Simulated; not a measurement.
# Ti9O: geometry relaxation (part 1 of 2)

Ti9O (slab, 10 atoms in the cell), computed with DFT PBE, scalar-relativistic, plane waves, PAW, PAW set soft_1, no spin polarisation.

The structure derives from a Materials Project entry. The input holds or restrains some coordinates. Forces given for the steps count only the free coordinates.

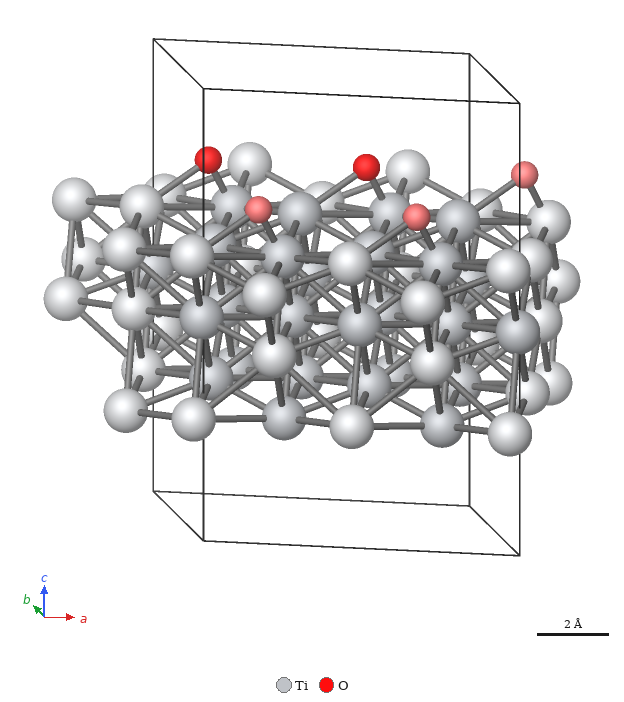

**Figure 1.** The starting structure (ball-and-stick view of the 2 × 1 repeat of the cell, with the vacuum cut short, seen slightly off an axis; neighbours outside the cell are drawn fainter). An atom can appear more than once, as a periodic image.

Results in brief:

```tsv
quantity	value
outcome	converged under the restraints of the input
electrons treated	114
free energy	−23060.3601 eV
work function, top face	4.53 eV
work function, bottom face	4.01 eV
Fermi energy	1.916 eV
gap on the k-point mesh	none (metallic)
final volume	464.19 Å³
work function (upper face)	4.53 eV
largest force (length of the vector) at the end, held atoms and coordinates included	2.037 eV/Å
hardware	4 threads of Intel Xeon (Sapphire Rapids), 32 GiB of memory available, shared host
wall time	64 s (CPU time 4.2 min)
peak memory	1.4 GiB
```

Notes:

Notes on the run: the exchange-correlation potential is rough where the density is thin.

The input:
```yaml
crystal:
  lattice:
    - [4.5793473384, 0.0, 0.0]
    - [-2.2896736692, 4.8731803162, 0.0]
    - [0.0, 0.0, 20.8008028743]
  atoms:
    - { symbol: Ti, position: [0.5259511638, 0.0519023277, 0.1923002696] }
    - { symbol: Ti, position: [0.8311413966, 0.6622827932, 0.2107665516] }
    - { symbol: Ti, position: [0.1363316294, 0.2726632588, 0.2292328336] }
    - { symbol: Ti, position: [0.3570925604, 0.7141851209, 0.3030979614] }
    - { symbol: Ti, position: [0.6640848036, 0.3281368293, 0.3193552712] }
    - { symbol: Ti, position: [0.9697449199, 0.9393324566, 0.3378269323] }
    - { symbol: Ti, position: [0.1905287717, 0.3816414157, 0.4115069868] }
    - { symbol: Ti, position: [0.5011079537, 0.0025593275, 0.4254608481] }
    - { symbol: Ti, position: [0.8026484483, 0.6055378328, 0.447136725] }
    - { symbol: O, position: [1.3026484483, 0.8555378328, 0.5009808005] }
basis:
  ecutwfc: 420
kpoints:
  mp_grid: { grid: [7, 6, 1] }
hamiltonian:
  xc: pbe
  pseudopotentials: { kind: paw, paw: { folder: soft_1 } }
scf:
  occupations: { method: gaussian, width: 0.1 }
output:
  forces: true
  eigenvalues: true
  write_density: true
  write_potential: true
  elf: true
  volumetric_format: npy
relax:
  adjacent_minimum: "off"
  f_tol: 0.025
  max_steps: 16
  constraints: [{ sites: [0, 1, 2, 3, 4, 5, 6, 7, 8] }, { sites: [9], fix: xy }]
efield:
  axis: 3
  dipole_correction: true
  ramp_width: 0.04
```

Run as:
```bash
dft run input.yaml --threads 4 --pin off --max-ram 12288MiB --backend cpu --events-out ev --progress --plain --runs-dir out
```

What the program printed:
```
Engine: dft, x86_64-unknown-linux-gnu
Pseudopotentials: kind: paw
Pseudopotential: Ti, paw, valence charge 12, recommended cutoff 420 eV (normal), [file]
Pseudopotential: O, paw, valence charge 6, recommended cutoff 420 eV (normal), [file]
Functional definition: PBE
  parameter kappa = 0.804
  parameter beta = 0.06672455060314922
  exchange = pbe_x(kappa = kappa, mu = beta*pi^2/3)
  correlation = pbe_c(beta = beta)
Crystal: 10 atoms, lattice volume = 464.190 Å³
Basis set: ecut = 420 eV, 9023 PW (Γ), exchange–correlation on 64×72×288 points (8 copies of the dense FFT grid, shifted against one another)
Bands: 69, of which v1, the nominal top of the filled ones, is band 57 counted from 1 (56 counted from 0)
Symmetry: 1 space group operations
Space group: P1 (ITA 1), of the structure as read, at distance tolerance 7.7e-5 Å
k-points: 22 of 42 (time reversal used)
Non-local potential: Ti, projectors of the file, l = 0: 3, l = 1: 2, l = 2: 3, l = 3: 1
Non-local potential: O, projectors of the file, l = 0: 2, l = 1: 2, l = 2: 1
PAW form: soft (Blöchl's): semilocal exchange-correlation on the pseudo side does not see the compensation charge
PAW one-centre angular grid: Ti, 590 points (default); XC on 64 Gauss nodes
PAW one-centre angular grid: O, 110 points (default); XC on 64 Gauss nodes
Initial density: superposition of atomic densities (neutral atoms: chi_scale 0, normalization atom)
Initial wavefunctions: pseudopotential atomic-orbital guess
Functional: x = pbe(κ = 0.804, μ = 0.2195149727645171), c = pbe(β = 0.06672455060314922)
SCF iter   1: F=—  HF=-23069.911894 eV  |F-HF|=—  |Δ(HF+E_count)|=         —  Δρ=6.73e-2  dr2=1.07e2  ethr=3.10e-3  p=-0.000 e·Å  D=-3.95e-7 V/Å  ΔV_dip=0.00 eV  dr2_dipole=5.53e0  V_vac-E_F(+/−)=8.00/8.00 eV  ⟨swp⟩=10.0  Hψ=7263  notcnv=0
efield: sawtooth ramp at fractional position 0.8266 (placed from the atoms, in the widest stretch of the axis that holds none; the zero of the levels goes with the place), width 0.0400; the density the first Hamiltonian is built on has a dipole p = -0.000 e·Å; the dipole correction subtracts the counter field D = -3.95e-7 V/Å, which shifts the + side's vacuum level by +0.00 eV against the − side's; the planar-averaged density in the ramp window peaks in size at 5.8e-7 e/Å³
preconditioner: auto → LDOS  [metal: Δε(μ)=0.014 eV  Ē_g=3.148 eV  σ=0.100 eV  W_gap=0.08  n_scr=80 (ndim 8)  ℏωp=10.9 eV  f_vac=0.547  D(μ)=11.94/eV (n_scr^D=80)  β→1.0]
SCF iter   2: F=—  HF=-23072.834980 eV  |F-HF|=—  |Δ(HF+E_count)|=    2.92e0  Δρ=1.06e-1  dr2=2.93e2  ethr=3.10e-3  p=-0.533 e·Å  D=-2.08e-1 V/Å  ΔV_dip=4.32 eV  dr2_dipole=9.48e1  V_vac-E_F(+/−)=4.20/-0.12 eV  ⟨swp⟩=12.7  Hψ=8010  notcnv=0  defer=66  recentre
SCF iter   3: F=—  HF=-23061.311706 eV  |F-HF|=—  |Δ(HF+E_count)|=    1.15e1  Δρ=2.58e-2  dr2=1.35e1  ethr=3.10e-3  p=-0.141 e·Å  D=-5.49e-2 V/Å  ΔV_dip=1.14 eV  dr2_dipole=2.48e-1  V_vac-E_F(+/−)=6.49/5.36 eV  ⟨swp⟩=10.7  Hψ=6859  notcnv=0  defer=56
SCF iter   4: F=—  HF=-23060.281528 eV  |F-HF|=—  |Δ(HF+E_count)|=    1.03e0  Δρ=7.45e-3  dr2=5.36e-1  ethr=3.10e-3  p=-0.085 e·Å  D=-3.30e-2 V/Å  ΔV_dip=0.69 eV  dr2_dipole=8.63e-2  V_vac-E_F(+/−)=5.12/4.44 eV  ⟨swp⟩=7.0  Hψ=3202  notcnv=0  defer=50
SCF iter   5: F=—  HF=-23060.269669 eV  |F-HF|=—  |Δ(HF+E_count)|=   1.19e-2  Δρ=4.20e-3  dr2=2.46e-1  ethr=4.70e-4  p=-0.110 e·Å  D=-4.29e-2 V/Å  ΔV_dip=0.89 eV  dr2_dipole=7.26e-2  V_vac-E_F(+/−)=5.03/4.14 eV  ⟨swp⟩=3.7  Hψ=2423  notcnv=0  defer=43
SCF iter   6: F=—  HF=-23060.265800 eV  |F-HF|=—  |Δ(HF+E_count)|=   3.87e-3  Δρ=1.73e-3  dr2=2.79e-2  ethr=2.15e-4  p=-0.103 e·Å  D=-4.00e-2 V/Å  ΔV_dip=0.83 eV  dr2_dipole=5.05e-3  V_vac-E_F(+/−)=4.90/4.07 eV  ⟨swp⟩=2.4  Hψ=2202  notcnv=0  defer=40
SCF iter   7: F=—  HF=-23060.266724 eV  |F-HF|=—  |Δ(HF+E_count)|=   9.24e-4  Δρ=7.52e-4  dr2=1.07e-2  ethr=2.45e-5  p=-0.098 e·Å  D=-3.83e-2 V/Å  ΔV_dip=0.80 eV  dr2_dipole=2.32e-3  V_vac-E_F(+/−)=4.91/4.11 eV  ⟨swp⟩=2.0  Hψ=2038  notcnv=0  defer=39
SCF iter   8: F=—  HF=-23060.267232 eV  |F-HF|=—  |Δ(HF+E_count)|=   5.08e-4  Δρ=5.34e-4  dr2=3.44e-3  ethr=9.34e-6  p=-0.099 e·Å  D=-3.84e-2 V/Å  ΔV_dip=0.80 eV  dr2_dipole=5.19e-4  V_vac-E_F(+/−)=4.89/4.10 eV  ⟨swp⟩=2.0  Hψ=1698  notcnv=0  defer=39
SCF iter   9: F=—  HF=-23060.267055 eV  |F-HF|=—  |Δ(HF+E_count)|=   1.77e-4  Δρ=1.04e-4  dr2=2.84e-4  ethr=3.01e-6  p=-0.101 e·Å  D=-3.95e-2 V/Å  ΔV_dip=0.82 eV  dr2_dipole=1.70e-4  V_vac-E_F(+/−)=4.88/4.06 eV  ⟨swp⟩=2.0  Hψ=1946  notcnv=0  defer=39
SCF iter  10: F=—  HF=-23060.267073 eV  |F-HF|=—  |Δ(HF+E_count)|=   1.81e-5  Δρ=1.04e-4  dr2=1.11e-4  ethr=2.49e-7  p=-0.106 e·Å  D=-4.12e-2 V/Å  ΔV_dip=0.86 eV  dr2_dipole=3.78e-6  V_vac-E_F(+/−)=4.89/4.03 eV  ⟨swp⟩=2.6  Hψ=1984  notcnv=0  defer=39
SCF iter  11: F=-23060.267067 eV  HF=-23060.267073 eV  |F-HF|=5.62e-6  |Δ(HF+E_count)|=   7.00e-7  Δρ=2.77e-5  dr2=9.00e-6  ethr=1.37e-8  p=-0.107 e·Å  D=-4.17e-2 V/Å  ΔV_dip=0.87 eV  dr2_dipole=3.27e-8  V_vac-E_F(+/−)=4.89/4.02 eV  ⟨swp⟩=35.1  Hψ=18532  notcnv=0
SCF 1 converged in 11 iterations: F = -23060.267067 eV  dr2 = 9.00e-6
  Residual-converged pass: ⟨swp⟩=1.0  Hψ=1607  notcnv=0  max |occ|·‖R‖ = 7.1e-9 eV (tolerance 1.0e-8 eV)  dr2=9.00e-6  dr2_onsite=4.14e-7  max |Δocc| = 1.4e-10
  greatest PAW one-centre occupation: 0.999 electrons in one spin orbital (limit 2), on the Ti atom at site 4 (counted from 0), in its partial waves of l = 0
relax step   1: F+E_penalty+E_count = -23060.26706707 eV  Δ(F+E_penalty+E_count) = +0.000e0 eV  max|allowed force component| = 1.853e0 eV/Å  Δτ_max = 0.0000 Å  (11 SCF iters, dr2 threshold 1.56e-5 eV, accepted)
Initial density: handed on by an earlier stage of this run
Initial wavefunctions: those handed on with the density
iter 1 solved again at ethr=3.26e-5 eV; its pass at ethr=3.10e-3 eV (dr2=3.72e-2 eV) is discarded
SCF iter   1: F=—  HF=-23060.352744 eV  |F-HF|=—  |Δ(HF+E_count)|=         —  Δρ=2.25e-3  dr2=3.57e-2  ethr=3.26e-5  p=-0.107 e·Å  D=-4.17e-2 V/Å  ΔV_dip=0.87 eV  dr2_dipole=2.14e-3  V_vac-E_F(+/−)=4.89/4.02 eV  ⟨swp⟩=2.0  Hψ=4137  notcnv=0  defer=39
efield: sawtooth ramp at fractional position 0.8266 (handed on by an earlier solve), width 0.0400; the density the first Hamiltonian is built on has a dipole p = -0.107 e·Å; the dipole correction subtracts the counter field D = -4.17e-2 V/Å, which shifts the + side's vacuum level by +0.87 eV against the − side's; the planar-averaged density in the ramp window peaks in size at 1.7e-6 e/Å³
preconditioner: auto → LDOS  [metal: Δε(μ)=0.012 eV  Ē_g=2.521 eV  σ=0.100 eV  W_gap=0.07  n_scr=80 (ndim 8)  ℏωp=10.9 eV  f_vac=0.570  D(μ)=14.80/eV (n_scr^D=104)  β→1.0]
SCF iter   2: F=—  HF=-23060.348132 eV  |F-HF|=—  |Δ(HF+E_count)|=   4.61e-3  Δρ=1.64e-3  dr2=2.51e-2  ethr=3.13e-5  p=-0.073 e·Å  D=-2.83e-2 V/Å  ΔV_dip=0.59 eV  dr2_dipole=2.39e-3  V_vac-E_F(+/−)=4.61/4.02 eV  ⟨swp⟩=3.0  Hψ=2074  notcnv=0  defer=39
SCF iter   3: F=—  HF=-23060.345274 eV  |F-HF|=—  |Δ(HF+E_count)|=   2.86e-3  Δρ=4.20e-4  dr2=1.54e-3  ethr=2.20e-5  p=-0.082 e·Å  D=-3.20e-2 V/Å  ΔV_dip=0.67 eV  dr2_dipole=9.41e-5  V_vac-E_F(+/−)=4.68/4.02 eV  ⟨swp⟩=2.0  Hψ=1987  notcnv=0  defer=40
SCF iter   4: F=—  HF=-23060.345189 eV  |F-HF|=—  |Δ(HF+E_count)|=   8.50e-5  Δρ=1.27e-4  dr2=1.64e-4  ethr=1.35e-6  p=-0.081 e·Å  D=-3.17e-2 V/Å  ΔV_dip=0.66 eV  dr2_dipole=3.53e-5  V_vac-E_F(+/−)=4.67/4.01 eV  ⟨swp⟩=2.9  Hψ=2026  notcnv=0  defer=40
SCF iter   5: F=-23060.345178 eV  HF=-23060.345196 eV  |F-HF|=1.75e-5  |Δ(HF+E_count)|=   6.20e-6  Δρ=5.08e-5  dr2=2.12e-5  ethr=8.77e-8  p=-0.081 e·Å  D=-3.16e-2 V/Å  ΔV_dip=0.66 eV  dr2_dipole=1.98e-6  V_vac-E_F(+/−)=4.67/4.01 eV  ⟨swp⟩=22.1  Hψ=14565  notcnv=0
SCF 2 converged in 5 iterations: F = -23060.345178 eV  dr2 = 2.12e-5
  Residual-converged pass: ⟨swp⟩=1.1  Hψ=1608  notcnv=0  max |occ|·‖R‖ = 7.0e-9 eV (tolerance 1.0e-8 eV)  dr2=2.12e-5  dr2_onsite=8.63e-7  max |Δocc| = 6.9e-11
relax step   2: F+E_penalty+E_count = -23060.34517800 eV  Δ(F+E_penalty+E_count) = -7.811e-2 eV  max|allowed force component| = 7.932e-1 eV/Å  Δτ_max = 0.0582 Å  (5 SCF iters, dr2 threshold 1.00e-4 eV, accepted)
SCF iter   1: F=—  HF=-23060.363739 eV  |F-HF|=—  |Δ(HF+E_count)|=         —  Δρ=1.64e-3  dr2=1.99e-2  ethr=1.50e-4  p=-0.081 e·Å  D=-3.16e-2 V/Å  ΔV_dip=0.66 eV  dr2_dipole=9.80e-4  V_vac-E_F(+/−)=4.67/4.01 eV  ⟨swp⟩=2.0  Hψ=2610  notcnv=0  defer=24
efield: sawtooth ramp at fractional position 0.8266 (handed on by an earlier solve), width 0.0400; the density the first Hamiltonian is built on has a dipole p = -0.081 e·Å; the dipole correction subtracts the counter field D = -3.16e-2 V/Å, which shifts the + side's vacuum level by +0.66 eV against the − side's; the planar-averaged density in the ramp window peaks in size at 1.8e-6 e/Å³
preconditioner: auto → LDOS  [metal: Δε(μ)=0.009 eV  Ē_g=2.551 eV  σ=0.100 eV  W_gap=0.05  n_scr=80 (ndim 8)  ℏωp=10.9 eV  f_vac=0.571  D(μ)=14.92/eV (n_scr^D=104)  β→1.0]
SCF iter   2: F=—  HF=-23060.361646 eV  |F-HF|=—  |Δ(HF+E_count)|=   2.09e-3  Δρ=1.30e-3  dr2=1.51e-2  ethr=1.74e-5  p=-0.058 e·Å  D=-2.26e-2 V/Å  ΔV_dip=0.47 eV  dr2_dipole=1.55e-3  V_vac-E_F(+/−)=4.48/4.01 eV  ⟨swp⟩=3.0  Hψ=2258  notcnv=0  defer=29
SCF iter   3: F=—  HF=-23060.360046 eV  |F-HF|=—  |Δ(HF+E_count)|=   1.60e-3  Δρ=3.21e-4  dr2=9.61e-4  ethr=1.32e-5  p=-0.064 e·Å  D=-2.49e-2 V/Å  ΔV_dip=0.52 eV  dr2_dipole=8.24e-5  V_vac-E_F(+/−)=4.53/4.01 eV  ⟨swp⟩=2.0  Hψ=1941  notcnv=0  defer=29
SCF iter   4: F=—  HF=-23060.360003 eV  |F-HF|=—  |Δ(HF+E_count)|=   4.29e-5  Δρ=9.48e-5  dr2=1.05e-4  ethr=8.43e-7  p=-0.063 e·Å  D=-2.47e-2 V/Å  ΔV_dip=0.51 eV  dr2_dipole=2.34e-5  V_vac-E_F(+/−)=4.53/4.01 eV  ⟨swp⟩=2.1  Hψ=1970  notcnv=0  defer=29
SCF iter   5: F=-23060.359999 eV  HF=-23060.360009 eV  |F-HF|=9.93e-6  |Δ(HF+E_count)|=   5.85e-6  Δρ=3.92e-5  dr2=1.24e-5  ethr=3.45e-8  p=-0.063 e·Å  D=-2.45e-2 V/Å  ΔV_dip=0.51 eV  dr2_dipole=9.49e-7  V_vac-E_F(+/−)=4.52/4.01 eV  ⟨swp⟩=21.5  Hψ=14369  notcnv=0
SCF 3 converged in 5 iterations: F = -23060.359999 eV  dr2 = 1.24e-5
relax step   3: F+E_penalty+E_count = -23060.35999895 eV  Δ(F+E_penalty+E_count) = -1.482e-2 eV  max|allowed force component| = 7.849e-2 eV/Å  Δτ_max = 0.0403 Å  (5 SCF iters, dr2 threshold 3.93e-5 eV, accepted)
SCF iter   1: F=—  HF=-23060.359898 eV  |F-HF|=—  |Δ(HF+E_count)|=         —  Δρ=1.47e-4  dr2=1.61e-4  ethr=1.28e-6  p=-0.063 e·Å  D=-2.45e-2 V/Å  ΔV_dip=0.51 eV  dr2_dipole=1.35e-5  V_vac-E_F(+/−)=4.52/4.01 eV  ⟨swp⟩=2.0  Hψ=2381  notcnv=0
efield: sawtooth ramp at fractional position 0.8266 (handed on by an earlier solve), width 0.0400; the density the first Hamiltonian is built on has a dipole p = -0.063 e·Å; the dipole correction subtracts the counter field D = -2.45e-2 V/Å, which shifts the + side's vacuum level by +0.51 eV against the − side's; the planar-averaged density in the ramp window peaks in size at 1.8e-6 e/Å³
preconditioner: auto → LDOS  [metal: Δε(μ)=0.009 eV  Ē_g=2.553 eV  σ=0.100 eV  W_gap=0.05  n_scr=80 (ndim 8)  ℏωp=10.9 eV  f_vac=0.571  D(μ)=15.05/eV (n_scr^D=106)  β→1.0]
SCF iter   2: F=—  HF=-23060.359877 eV  |F-HF|=—  |Δ(HF+E_count)|=   2.13e-5  Δρ=1.15e-4  dr2=1.13e-4  ethr=1.41e-7  p=-0.065 e·Å  D=-2.52e-2 V/Å  ΔV_dip=0.53 eV  dr2_dipole=5.51e-6  V_vac-E_F(+/−)=4.54/4.01 eV  ⟨swp⟩=3.0  Hψ=2902  notcnv=0
SCF iter   3: F=—  HF=-23060.359866 eV  |F-HF|=—  |Δ(HF+E_count)|=   1.12e-5  Δρ=2.43e-5  dr2=4.65e-6  ethr=9.88e-8  p=-0.064 e·Å  D=-2.50e-2 V/Å  ΔV_dip=0.52 eV  dr2_dipole=2.63e-7  V_vac-E_F(+/−)=4.53/4.01 eV  ⟨swp⟩=2.0  Hψ=1950  notcnv=0
SCF iter   4: F=—  HF=-23060.360143 eV  |F-HF|=—  |Δ(HF+E_count)|=   2.77e-4  Δρ=5.50e-6  dr2=3.02e-7  ethr=4.08e-9  p=-0.064 e·Å  D=-2.51e-2 V/Å  ΔV_dip=0.52 eV  dr2_dipole=6.85e-8  V_vac-E_F(+/−)=4.53/4.01 eV  ⟨swp⟩=2.4  Hψ=2026  notcnv=0
SCF iter   5: F=-23060.360143 eV  HF=-23060.360143 eV  |F-HF|=5.65e-8  |Δ(HF+E_count)|=   9.61e-8  Δρ=3.55e-6  dr2=8.32e-8  ethr=8.77e-11  p=-0.064 e·Å  D=-2.51e-2 V/Å  ΔV_dip=0.52 eV  dr2_dipole=4.53e-9  V_vac-E_F(+/−)=4.53/4.01 eV  ⟨swp⟩=15.1  Hψ=11348  notcnv=0
SCF 4 converged in 5 iterations: F = -23060.360143 eV  dr2 = 8.32e-8
relax step   4: F+E_penalty+E_count = -23060.36014318 eV  Δ(F+E_penalty+E_count) = -1.442e-4 eV  max|allowed force component| = 8.478e-4 eV/Å  Δτ_max = 0.0035 Å  (5 SCF iters, accepted)
```

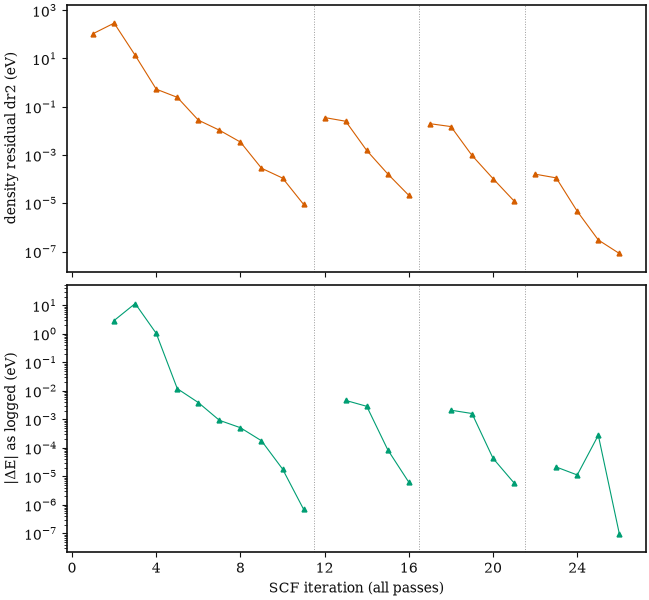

**Figure 2.** Convergence of the self-consistent field: density residual dr2 and size of the energy change against the SCF iteration. The dotted lines part the SCF passes of the relaxation: geometry steps, rejected trials and re-solves on a re-selected basis. The passes take 11, 5, 5 and 5 iterations.

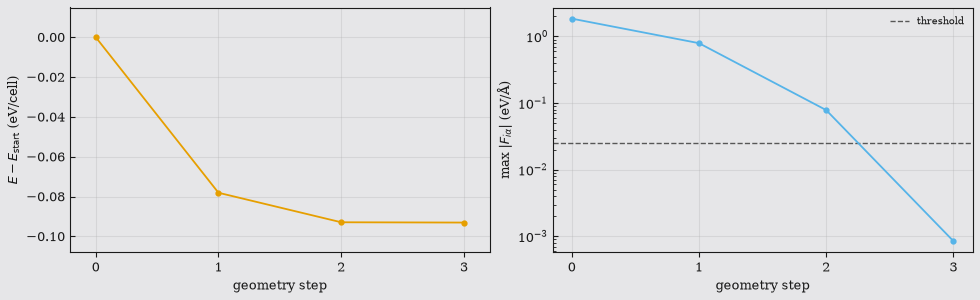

**Figure 3.** Progress of the restrained relaxation, step by step (the first geometry is step 0 here and step 1 in the log).

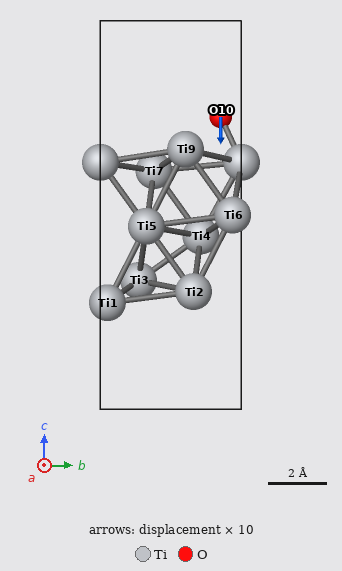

**Figure 4.** The starting structure with the displacements as blue arrows, magnified 10 times (ball-and-stick view of the cell of the calculation, with the vacuum cut short, along the a axis). After 3 geometry steps the energy has fallen by 93.1 meV per cell of the calculation. The largest force component goes from 1.9 to 0.00085 eV/Å. O10 moves most: 0.095 Å. Ti stays in place. The cell doesn't change. Among the contacts that change: Ti8–O10 1.819 → 1.737 Å, Ti9–O10 2.385 → 2.342 Å. Among the angles that change: Ti8–O10–Ti9 91.3° → 94.8°. (Atoms are counted from 1 in the order of the input.)
